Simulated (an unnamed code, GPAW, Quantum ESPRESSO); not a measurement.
# Bands by layer and vacuum level of monolayer H-WS2, part 3 of 7

Aim: the bands that angle-resolved photoemission would see on monolayer H-WS2, and the vacuum level. Spin–orbit coupling is left out of the bands unless a step names it.

What experiments report for this system:
- Band energy, valence band maximum at K against Fermi level: -1.7 eV (nano-ARPES; single layer reference; relative to Fermi level, so depends on doping and substrate; literature references cited alongside). “Unidirectional Rashba Spin Splitting in Single Layer WS2(1-x)Se2x alloy”, 2022, arxiv:2212.03248.
- Band energy, top valence band at Gamma, binding energy below Fermi level: 1.91 eV (nanoARPES, EDC fit; single-layer region of CVD island on bilayer graphene/SiC; 300 K; Additional peak between bilayer WS2 bands, attributed to a single-layer region; energy relative to Fermi level depends on substrate and doping). “Nanoscale patterning of quasiparticle band alignment”, 2019, arxiv:1903.05345.
- Band energy, valence band maximum at K above the local valence band maximum at Gamma: 0.2 eV (k-resolved PEEM (microARPES), EDC fits; transferred single layer; same offset found on SiO2, TiO2 and hBN; one value quoted for all three substrates (hBN, SiO2, TiO2); bands strongly broadened on the oxides). “Imaging microscopic electronic contrasts at the interface of single-layer WS2 with oxide and boron nitride substrates”, 2019, arxiv:1903.10400.

unnamed code, Quantum ESPRESSO 7.5 and GPAW 26.7.0; DFT, LDA, plane-wave PAW, default files, scalar-relativistic (the session's first sound run).

So far, gap on the k-mesh (eV): step 2 (the crystal that the slab is cut from) 1.27; step 3 (relaxing the atoms) 1.99.

### Step 4. Layer-resolved bands, DOS and potential

The main run: bands along the zone's path, the projected DOS and the planar potential.

Contents of input.yaml:

```yaml
crystal:
  lattice:
    - [3.0983934144, 0.0, 0.0]
    - [-1.5491967072, 2.6832874078, 0.0]
    - [0.0, 0.0, 18.1272518865]
  atoms:
    - { symbol: S, position: [0.6666666667, 0.3333333333, 0.5864492756] }
    - { symbol: W, position: [0.3333333333, 0.6666666667, 0.5000678963] }
    - { symbol: S, position: [0.6666666667, 0.3333333333, 0.4136844721] }
kpoints:
  mp_grid: { grid: [12, 12, 1] }
scf:
  occupations: { method: fermi_dirac, width: 0.02 }
  n_extra_bands: 8
hamiltonian:
  xc: lda
  pseudopotentials: { kind: paw }
output:
  forces: true
  write_potential: true
  volumetric_format: []
  efg: { contact_densities: true }
  dos:
    projected: true
    de: 0.05
    e_range: [-30, 12]
    method: { smearing: { sigma: 0.12, scheme: gaussian } }
  eigenstates:
    kpoints:
      - [0.33333333, 0.33333333, 0.0]
      - [0.31666667, 0.31666667, 0.0]
      - [0.3, 0.3, 0.0]
      - [0.28333333, 0.28333333, 0.0]
      - [0.26666667, 0.26666667, 0.0]
      - [0.25, 0.25, 0.0]
      # [... 40 more points ...]
      - [0.36666667, 0.26666667, 0.0]
      - [0.35, 0.3, 0.0]
    e_range: [-8.0, 6.0]
    unfold:
      supercell_matrix: [[1, 0, 0], [0, 1, 0], [0, 0, 1]]
      layers:
        axis: 3
        edges: [0.193022, 0.435281, 0.466968, 0.533166, 0.564752, 0.807112]
```

The run is started by

```bash
dft run input.yaml --threads 4 --pin off --max-ram 12288MiB --backend cpu --events-out ev --progress --plain --runs-dir out
```

Numbers of over 12 decimals in the logs are rounded to 6 here.

Log:

```text
Warning: the atoms were moved onto the symmetric positions of the space group found under crystal.symmetry.tolerance 1.0e-5 (fractional; no operation is sought that the atoms, as they stand in a round, miss by more than twice it, and no atom is moved by as much as it), and the run uses the moved positions. Before a round's move an operation carried an atom to 2.47e-5 Å from where it should land, the largest such dist [...]
[...]
Crystal: 3 atoms, lattice volume = 150.708 Å³
Basis set: ecut = 420 eV, 2953 PW (Γ)
Bands: 21, of which v1, the nominal top of the filled ones, is band 13 counted from 1 (12 counted from 0)
Symmetry: 12 space group operations
[...]
k-points: 19 of 144 (time reversal used)
[...]
SCF iter   1: F=—  HF=-11871.599068 eV  |F-HF|=—  |Δ(HF+E_count)|=         —  Δρ=6.90e-3  dr2=1.66e-1  ethr=1.77e-3  ⟨swp⟩=9.6  Hψ=2887  notcnv=0
[...]
SCF iter   7: F=-11871.575299 eV  HF=-11871.575299 eV  |F-HF|=2.22e-8  |Δ(HF+E_count)|=   3.78e-9  Δρ=5.43e-6  dr2=3.93e-8  ethr=3.85e-10  ⟨swp⟩=20.5  Hψ=3832  notcnv=0
SCF 1 converged in 7 iterations: F = -11871.575299 eV  dr2 = 3.93e-8
[...]
NSCF: frozen V_eff on 48 k-points
[...]
SCF converged after 7 iterations
Free energy (F): -11871.575299 eV
[...]
Internal energy: -11871.575299 eV  (E = F + TS)
E sigma→0 (E₀):  -11871.575299 eV
Fermi energy:    0.964194 eV
[...]
--- Forces (eV/Å), atoms counted from 1 ---
  atom   1  S     -0.00000000     0.00000000     0.10307614
  atom   2  W     -0.00000000    -0.00000000     0.00000000
  atom   3  S      0.00000000     0.00000000    -0.10307614
  max |Σ_I F_I| component: 1.85e-17 eV/Å
[...]
atom   1  S  V_zz =    -4.842514   η = 0.0000   by run symmetry: allowed
            electrostatic potential = -1626.389152 V   contact ρ = 19606.746803 e/Å³
  atom   2  W  V_zz =   -17.116514   η = 0.0000   by run symmetry: allowed
            electrostatic potential = -14794.019079 V   contact ρ = 8788651.000421 e/Å³
  atom   3  S  V_zz =    -4.842514   η = 0.0000   by run symmetry: allowed
            electrostatic potential = -1626.389152 V   contact ρ = 19606.746803 e/Å³
--- Band table (eV; the first three rows and the last of 19) ---
  k-point 0: bands = [... 9 lower, -2.3170, -1.5191, -1.5191, -0.2794, 3.1068, 3.1068, 3.2827, 3.2827, ... 4 higher]
  k-point 1: bands = [... 9 lower, -2.6885, -1.7195, -1.3648, -0.3115, 2.9229, 2.9853, 3.1636, 3.3403, ... 4 higher]
  k-point 2: bands = [... 9 lower, -2.3743, -2.1822, -1.3896, -0.5191, 2.3780, 2.9099, 2.9744, 3.8664, ... 4 higher]
  k-point 18: bands = [... 9 lower, -3.8971, -3.3846, -2.4624, -0.0186, 2.0902, 3.2227, 4.2736, 6.0223, ... 4 higher]
```

Elapsed: 4.4 s, on 4 threads of Intel Xeon Platinum 8488C (Sapphire Rapids), shared host; peak memory 0.5 GiB.

Numbers from this step:

| Item | Value |
| --- | --- |
| free energy | -11871.5753 eV |
| Fermi energy | 0.9642 eV |
| symmetry operations | 12 |
| share of occupied states in no projected shell | 0.0131 of the occupied states in the window |
| upper vacuum level less the lowest empty level (Kohn–Sham affinity) | 3.929 eV |

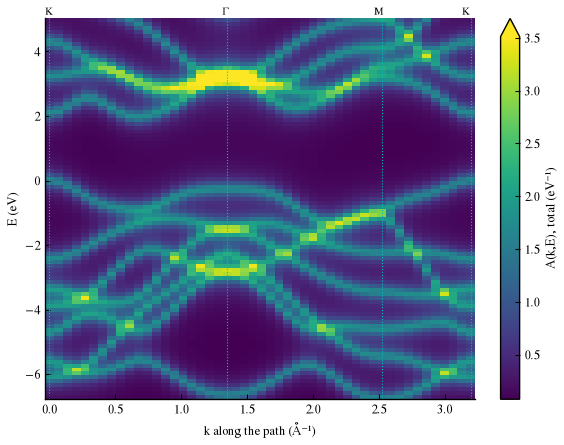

A(k,E), total over k along the path and E. Zero: valence-band maximum.

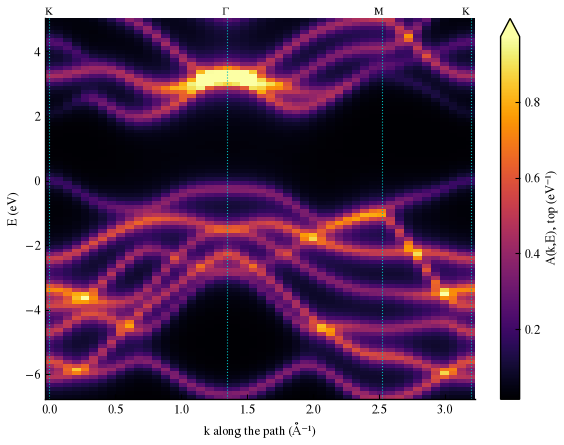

A(k,E), top over k along the path and E. Zero: valence-band maximum.

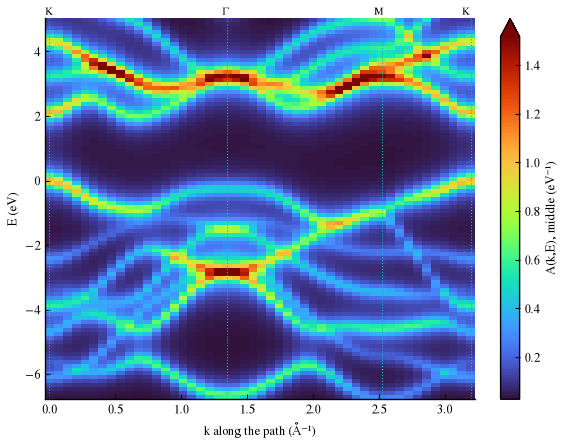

A(k,E), middle over k along the path and E. Zero: valence-band maximum.

Peaks of A(k,E) at the labelled points: for each region the eleven nearest the zero at most, each over 6 % of that point's highest, and the highest may be left out; weight and spread sum the levels within three half widths or 0.3 eV, so near peaks share levels. Peaks of the spectral function, the first 40 of 68 rows:

```tsv
point	weight on	E (eV)	A (1/eV)	weight near the peak	rms spread of levels (eV)
K	total	-6.1	1.863	2	0.259
K	total	-5.6	1.92	2	0.259
K	total	-4.68	1.842	1	0
K	total	-3.88	1.968	2	0.256
K	total	-3.38	1.944	2	0.256
K	total	-2.44	1.733	1	0
K	total	0	1.645	1	0
K	total	2.1	1.683	1	0
K	total	3.24	1.722	1	0
K	total	4.28	1.699	1	0
K	top	-6.1	0.469	0.556	0.257
K	top	-5.6	0.584	0.556	0.257
K	top	-4.68	0.515	0.277	0
K	top	-3.86	0.549	0.659	0.251
K	top	-3.38	0.724	0.659	0.251
K	top	-2.44	0.525	0.302	0
K	top	0	0.193	0.114	0
K	top	2.12	0.086	0.041	0
K	top	3.24	0.445	0.27	0
K	top	4.28	0.253	0.145	0
K	middle	-6.1	0.312	0.248	0.233
K	middle	-5.6	0.176	0.248	0.233
K	middle	-4.68	0.37	0.201	0
K	middle	-3.88	0.581	0.379	0.156
K	middle	-2.44	0.305	0.174	0
K	middle	0	1.061	0.656	0
K	middle	2.1	1.04	0.632	0
K	middle	3.24	0.56	0.307	0
K	middle	4.28	0.947	0.571	0
Γ	total	-6.66	1.613	1	0
Γ	total	-2.84	3.469	3	0.255
Γ	total	-2.32	2.194	3	0.255
Γ	total	-1.5	3.404	2	0
Γ	total	-0.26	1.735	1	0
Γ	total	3.22	5.39	4	0.088
Γ	top	-6.66	0.363	0.226	0
Γ	top	-2.84	0.442	0.544	0.267
Γ	top	-2.3	0.591	0.544	0.267
Γ	top	-1.5	0.671	0.389	0
Γ	top	-0.26	0.376	0.217	0
```

The DOS has structure finer than the step of the table below, so its rows give means over 2 eV, whole bins alone (the curve runs from -16.8 to 6.21 eV). Peaks (eV: height): total -12.6: 4.42, -4.4: 4.96, -3.6: 4.34, 3.0: 4.94; S 3p -4.4: 2.80, -3.6: 2.87, -2.0: 2.96, -1.3: 1.98; W 5d -4.4: 1.43, -0.9: 1.53, 3.0: 2.94, 3.4: 2.40; S 3s -12.6: 3.44, -4.5: 0.436; W 6s -14.6: 0.217, -14.2: 0.233, -13.6: 0.202, 5.6: 0.368.

* holds the states left over by the projection beside any projected weight of its own. The DOS by E, zero at the valence-band maximum; means over each step; values in states/eV/cell:

```tsv
E (eV)	total	S 3p	W 5d	S 3s	W 6s	W 6p*
-14	0.699	0.0346	0.0288	0.495	0.132	0.00762
-12	1.29	0.0366	0.208	1.01	0.0237	0.0111
-10	0	0	0	0	0	0
-8	2.8e-4	1.8e-4	4.6e-5	1.6e-5	3.1e-5	5.2e-6
-6	1.49	0.895	0.440	0.0557	0.0683	0.0270
-4	2.33	1.40	0.708	0.123	0.0509	0.0470
-2	2.35	1.60	0.625	0.0561	0.0130	0.0579
0	0.830	0.283	0.503	0.0124	0.00906	0.0225
2	1.31	0.465	0.745	0.0185	0.0181	0.0672
4	2.34	0.781	1.28	0.0737	0.0249	0.180
```

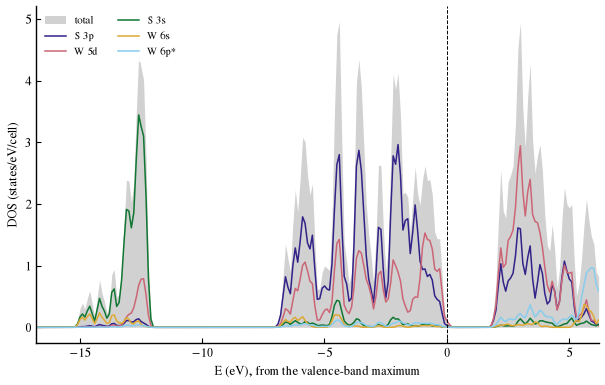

DOS, plotted against E.

Sums over each group's atoms; a table of it gives point samples, which can step over narrow peaks. The DOS of the group by E, zero at the valence-band maximum; values in states/eV:

```tsv
E (eV)	layer 2: W 5d	layer 1: S 3p	layer 3: S 3p	layer 1: S 3s	layer 3: S 3s	layer 2: W 6s
-15.0	6.2e-4	0.00383	0.00383	0.0725	0.0725	0.109
-12.5	0.715	0.0518	0.0518	1.60	1.60	0.0631
-10.0	0	0	0	0	0	0
-7.5	0	0	0	0	0	0
-5.0	0.250	0.309	0.309	0.0154	0.0154	4.0e-4
-2.5	0.523	0.412	0.412	0.0148	0.0148	0.00357
0.0	0.160	0.0286	0.0286	5.1e-4	5.1e-4	0.00178
2.5	1.28	0.352	0.352	0.0112	0.0112	0.0439
5.0	0.904	0.414	0.414	0.0546	0.0546	0.00564
```

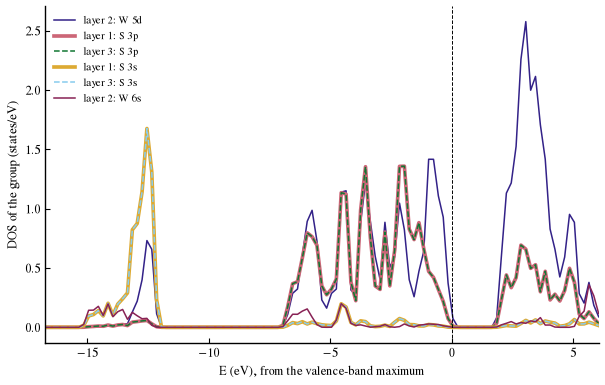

DOS of the group, plotted against E.

This run's widths, added to any smearing of the DOS itself: Gaussian 0.35 eV, Lorentzian 0.05 eV. Intensity against binding energy, zero at the valence-band maximum; values in % of the maximum within 13 eV:

```tsv
binding energy (eV)	21.2 eV	40.8 eV	1486.7 eV	5414.7 eV
0.0	16.0	16.3	9.43	8.98
2.5	56.7	51.8	33.7	28.4
5.0	27.6	24.3	17.1	13.9
7.5	0.477	0.449	0.329	0.288
10.0	0.0935	0.157	0.168	0.161
12.5	-	69.7	98.8	98.8
15.0	-	1.45	4.32	5.18
```

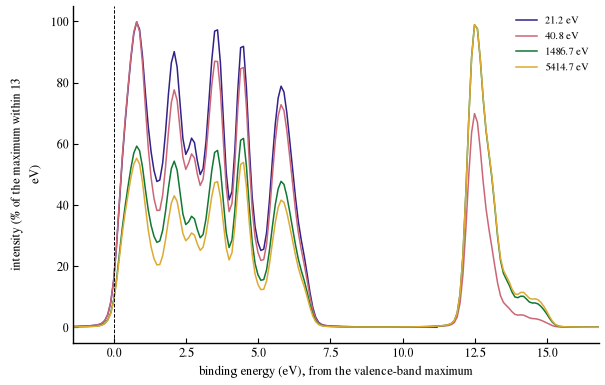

Intensity, plotted against binding energy.

Maxima picked by a test of local sharpness, so broad peaks and shoulders can be missing; peaks within 0.45 eV of a curve's cut are left out. Valence peaks, by row:

```tsv
photon energy (eV)	binding energy (eV)	height (% of the maximum within 13 eV)	main shell	its share (%)
21.2	5.817	79.09	W 5d	74.71
21.2	4.467	93.73	W 5d	71.35
21.2	3.567	98.55	W 5d	70.25
21.2	2.717	62.26	W 5d	74.37
21.2	2.067	90.28	W 5d	63.84
21.2	0.8172	100	W 5d	87.94
40.8	12.52	70.24	W 5d	62.61
40.8	5.817	73	W 5d	86.7
40.8	4.467	86.68	W 5d	82.63
40.8	3.567	88.13	W 5d	84.14
40.8	2.717	57.06	W 5d	86.91
40.8	2.117	77.76	W 5d	80.17
40.8	0.8172	100	W 5d	94.18
1487	14.12	10.31	S 3s	83.47
1487	12.52	100	S 3s	74.72
1487	5.817	47.93	W 5d	72.58
1487	4.467	62.97	W 5d	62.52
1487	3.567	58.53	W 5d	69.64
1487	2.717	36.56	W 5d	74.57
1487	2.067	54.37	W 5d	62.41
1487	0.8172	59.38	W 5d	87.19
5415	14.17	11.61	S 3s	74.07
5415	12.52	100	S 3s	74.65
5415	5.817	41.81	W 5d	82.84
5415	4.467	54.97	W 5d	71.3
5415	3.567	48.21	W 5d	84.17
5415	2.717	31.06	W 5d	87.37
5415	2.117	43.1	W 5d	79.15
5415	0.8172	55.31	W 5d	93.18
```

From the valence-band maximum. Table of planar mean, electrostatic potential by z:

```tsv
z (Å)	planar mean, electrostatic potential (eV)
0	5.92
2	5.92
4	5.92
6	5.42
8	-7.54
10	-6.99
12	5.18
14	5.91
16	5.92
```

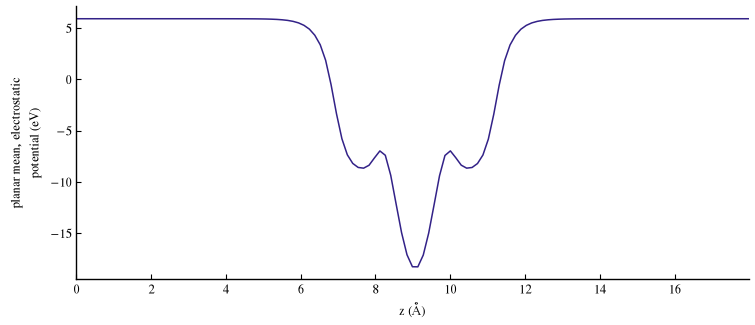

Planar mean, electrostatic potential against z.

The intensity has structure finer than the step of the table below, so its rows give means over 2 eV, whole bins alone (the curve runs from -16.8 to 1.41 eV). Peaks (eV: height): S K-beta -2.0: 99.9; S K-beta, E along x -3.5: 90.3; S K-beta, E along y -3.5: 90.3; S K-beta, E along z -4.3: 101, -1.9: 132; S L2,3 -12.7: 99.5.

Shapes are the site's partial DOS without matrix elements, which overweights lines from ligand s bands. Table of intensity by emission energy less the core level's binding energy, zero at the valence-band maximum; means over each step; values in % of the unpolarised maximum:

```tsv
emission energy less the core level's binding energy (eV)	S K-beta	S K-beta, E along x	S K-beta, E along y	S K-beta, E along z	S L2,3	W L-beta5
-14	2.54	2.38	2.38	2.84	26.2	18.8
-12	2.70	2.47	2.47	3.17	45.0	24.8
-10	1.66	1.69	1.69	1.58	0.218	27.3
-8	6.62	7.35	7.35	5.15	0.175	41.9
-6	52.6	58.8	58.8	40.3	2.90	71.5
-4	80.6	78.2	78.2	85.2	5.64	95.1
-2	87.6	77.1	77.1	108	2.73	96.2
0	25.3	22.1	22.1	31.9	0.584	70.3
```

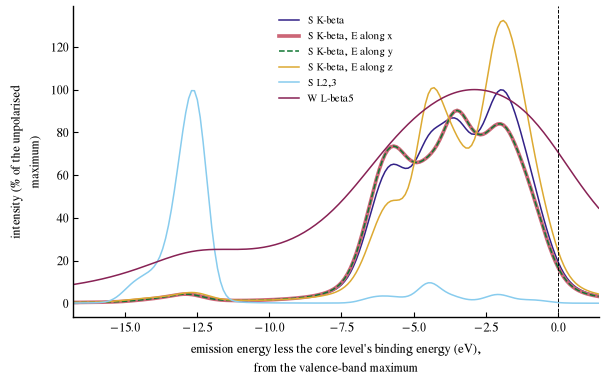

Intensity against emission energy less the core level's binding energy.

The spectra weight each projected shell by its atomic cross section (Dirac–Hartree–Slater) and angular factor, for unpolarised light with the analyser at 54.7° from the beam. Broadening, on top of any smearing of the DOS itself: a Gaussian of 0.35 eV and a Lorentzian of 0.05 eV plus 0 times the binding energy (full widths), Fermi edge at 77 K. Each atom is damped by exp[−depth/(λ cos θ)], θ = 0° from the normal, λ from the universal curve. Curves are cut 10 eV under the photon energy, above any shell that the free atom's threshold puts out of reach, or at the lower edge of the window: 11.2 eV at 21.2 eV, 16.8 eV at 40.8 eV, 16.8 eV at 1486.7 eV and 16.8 eV at 5414.7 eV. A star in tables and legends marks shells that hold the states left over by the projection (1.3 % of the filled ones), a stand-in for orbitals that the files don't project on. Dipole terms alone, which is rough above 3 keV; no background, satellites or final-state effects.

How the area divides among the shells (%):

```tsv
shell	21.2 eV	40.8 eV	1486.7 eV	5414.7 eV
S 3s	0.0	7.2	26.4	29.2
S 3p	26.6	11.4	16.6	5.7
W 6s	0.0	0.1	1.1	3.0
W 5d	73.2	81.2	55.7	61.4
```

Regions along c: top from 10.2 to 14.6 Å, middle from 8.5 to 9.7 Å.

States with weight above 0.08 nearest the zero at K of the zone, within the window kept, -6.8 to 5.0 eV (levels that the program groups as degenerate share a row):

```tsv
E (eV)	weight, total	weight, top	weight, middle
-6.10	1.00	0.24	0.18
-5.59	1.00	0.31	0.07
-4.69	1.00	0.28	0.20
-3.88	1.00	0.26	0.34
-3.37	1.00	0.40	0.04
-2.44	1.00	0.30	0.17
0.00	1.00	0.11	0.66
2.11	1.00	0.04	0.63
3.24	1.00	0.27	0.31
4.29	1.00	0.14	0.57
```

States with weight above 0.08 nearest the zero at Γ of the zone, within the window kept, -6.8 to 5.0 eV (levels that the program groups as degenerate share a row):

```tsv
E (eV)	weight, total	weight, top	weight, middle
-6.65	1.00	0.23	0.41
-2.84	2.00	0.23	1.09
-2.30	1.00	0.32	0.08
-1.50	2.00	0.39	0.54
-0.26	1.00	0.22	0.28
3.12	2.00	0.51	0.50
3.30	2.00	0.62	0.60
```

States with weight above 0.08 nearest the zero at M of the zone, within the window kept, -6.8 to 5.0 eV (levels that the program groups as degenerate share a row):

```tsv
E (eV)	weight, total	weight, top	weight, middle
-5.42	1.00	0.34	0.09
-4.59	1.00	0.23	0.38
-3.46	1.00	0.21	0.23
-2.23	1.00	0.33	0.14
-1.06	1.00	0.34	0.10
-0.95	1.00	0.18	0.40
3.20	1.00	0.03	0.83
3.54	1.00	0.14	0.48
4.11	1.00	0.22	0.25
5.00	1.00	0.26	0.32
```

The largest force component on a free atom is 0.103 eV/Å. The relaxation held a dispersion term that this run leaves out, so the two needn't agree; the term doesn't enter the levels.

(Continued in part 4 of 7.)

[Logs are printed without paths, hosts, clocks, repeated set-up lines and the standing remarks that a program may print on its own settings, such as how far it seeks lower states.]

[Hosts, paths, dates, database ids (printed as entryN), source tags and the programs' standing remarks are cut or masked in the printed files.]

[Maps of the electrostatic potential energy from the unnamed code leave out the sawtooth potential of an applied field or a dipole correction, so their vacuum need not be flat; work functions include it.]
